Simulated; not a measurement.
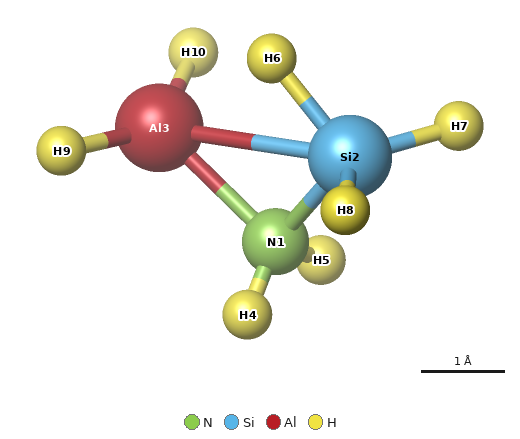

*The structure as given in the input (ball-and-stick view, seen at a tilt; atoms are numbered from 1 in the order of the input). Sticks mark near contacts.*

**Run report: AlSiNH7 (charge +1), single-point calculation**

The run: single-point calculation of AlSiNH7, charge +1. Method and program: RKS PBE0-D4/def2-TZVPP.

The geometry comes from this level: PBE0-D4/def2-TZVP.

## Input
```yaml
crystal:
  periodic: [false, false, false]
  atoms:
    - {symbol: N, position_ang: [-0.270954, 0.638724, -0.196602]}
    - {symbol: Si, position_ang: [-0.136794, -1.113001, -0.685562]}
    - {symbol: Al, position_ang: [1.190600, 0.491315, 1.134270]}
    - {symbol: H, position_ang: [-1.178456, 0.881826, 0.196103]}
    - {symbol: H, position_ang: [-0.086354, 1.288023, -0.958950]}
    - {symbol: H, position_ang: [0.996433, -1.467075, 0.261972]}
    - {symbol: H, position_ang: [0.322798, -1.198604, -2.079262]}
    - {symbol: H, position_ang: [-1.362883, -1.824935, -0.297228]}
    - {symbol: H, position_ang: [0.575422, 0.143649, 2.525798]}
    - {symbol: H, position_ang: [2.540335, 0.874027, 0.450623]}
basis:
  gaussian: {orbitals: def2-TZVPP}
total_charge: 1
hamiltonian: {xc: pbe0, dispersion: d4}
output: {orbitals: {seedname: orbitals}}
```

Hardware: 2 threads of Arm Neoverse V2, 23 GiB of memory available, shared host.

Launched with:
```bash
dft run in.yaml --threads 2 --pin off --events-out ev --progress --plain --max-ram 4352MiB
```

## Output
```
Functional definition: PBE0
  name "PBE0"
  cite "Adamo & Barone, J. Chem. Phys. 110, 6158 (1999) doi:10.1063/1.478522"
  cite "Perdew, Burke & Ernzerhof, Phys. Rev. Lett. 77, 3865 (1996) doi:10.1103/PhysRevLett.77.3865"
  parent pbe
  parameter a = 0.25
  parameter kappa = 0.804
  parameter beta = 0.06672455060314922
  exchange = (1 - a)*pbe_x(kappa = kappa, mu = beta*pi^2/3) + a*exact_x
  correlation = pbe_c(beta = beta)
1159 factors; their error is unknown
mean field evaluation 1: about -16054.5922 eV, gradient 7.7e1 eV
mean field evaluation 2: about -16041.1701 eV, gradient 1.0e2 eV
mean field evaluation 4: about -16065.3955 eV, gradient 1.7e0 eV
mean field evaluation 8: about -16065.4272 eV, gradient 2.8e-2 eV
mean field -16065.42720674 eV, -590.3935603100 hartree, gradient 4.7e-5 eV, S^2 0.000000; 0 other end points of the search recorded, 0 dependent functions left out
reference -16065.42724299 eV, -590.3935616422 hartree; 20, 20 occupied and 193, 193 virtual orbitals, 1159 factors
Total energy: -16065.56227677 eV, -590.3985240421 hartree
```

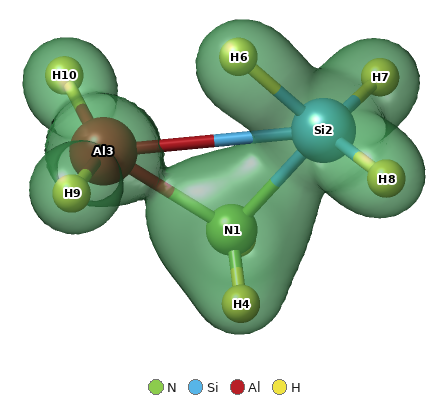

*Isosurface of the electron density at 0.4 e/Å³ (green), seen at a tilt.*

At this value the surface is in one piece. It is pinched off along the Al–Si (2.77 Å) contacts. On the grid the lowest density along these lines, outside the cores, is 0.75 e/Å³ (Si–N, 1.82 Å), 0.48 e/Å³ (Al–N, 1.98 Å), 0.21 e/Å³ (Al–Si, 2.77 Å) and 2.3 e/Å³ (N–H, 1.02 Å).

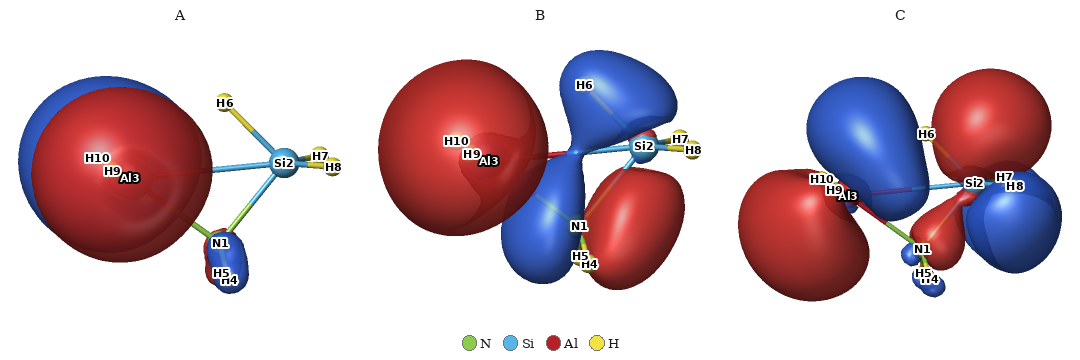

*Three frontier orbitals at ±0.06 Å⁻³ᐟ² (blue and red are the two phases).*

B is the HOMO−1 (−14.84 eV). Its weight (Hirshfeld) is mainly on Al3 (35 %), H9 (20 %), H10 (20 %) and N1 (20 %). A is the HOMO (−13.63 eV). It lies mainly on Al3 (35 %), H9 (30 %) and H10 (30 %). C is the LUMO (−5.94 eV). Its weight (Hirshfeld) is mainly on Al3 (40 %) and Si2 (30 %). The HOMO–LUMO gap is 7.69 eV between the orbital energies.

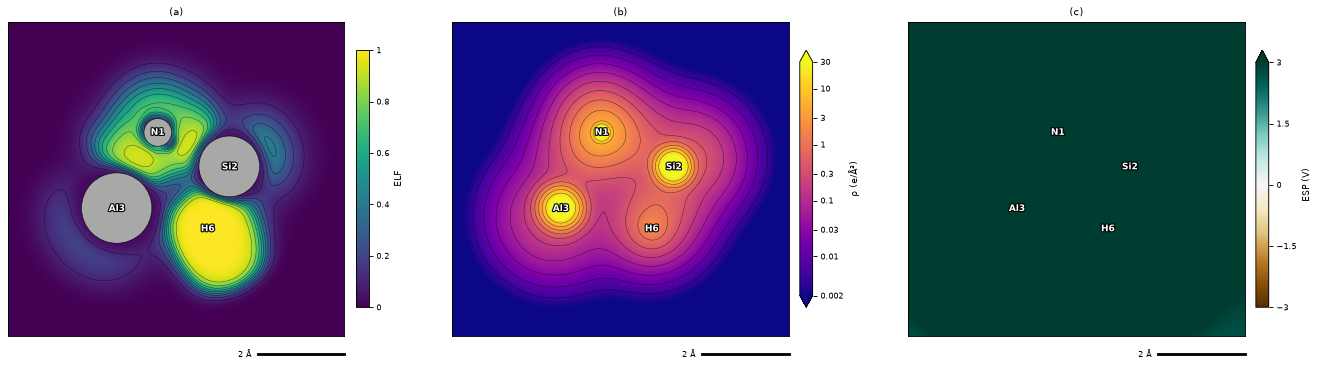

*(a) ELF; (b) total electron density; (c) electrostatic potential on the plane of atoms N1, Si2 and H6. Grey discs, where drawn, cover atomic cores.*

The section cuts through N, Si, Al and H sites. Si–N (1.82 Å): ρ is about 0.93 e/Å³ halfway; the ELF peaks at about 0.95 between the atoms, which marks a polar covalent bond. Al–N (1.98 Å): ρ is about 0.59 e/Å³ halfway; the ELF peaks at about 0.95 in the valence shell of N, 0.6 Å from its nucleus, and is about 0.75 at the midpoint. Al–Si (2.77 Å): ρ is about 0.26 e/Å³ halfway, with its minimum of 0.21 e/Å³ about 1.0 Å from Al; the ELF is about 0.25 at the midpoint. The potential has no marked negative region in this plane.

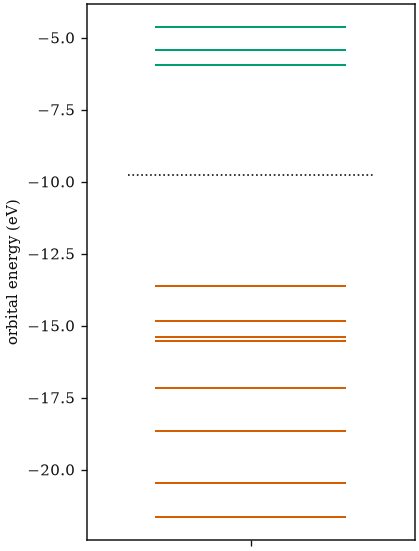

*Orbital energies near the frontier; the dotted line parts filled from empty levels, and levels within 0.02 eV of each other stand side by side.*

Highest filled −13.63 eV, lowest empty −5.94 eV, 7.69 eV apart.

## Summary

```json
{"quantity": "outcome", "value": "converged"}
{"quantity": "total energy", "value": "−16065.5623 eV"}
{"quantity": "mean-field energy", "value": "−16065.4272 eV"}
{"quantity": "dispersion energy", "value": "−0.1350 eV"}
{"quantity": "SCF solution under orbital rotations", "value": "stable"}
{"quantity": "HOMO", "value": "−13.63 eV"}
{"quantity": "LUMO", "value": "−5.94 eV"}
{"quantity": "wall time", "value": "3.1 s (CPU time 5.9 s)"}
{"quantity": "peak memory", "value": "0.42 GiB"}
```
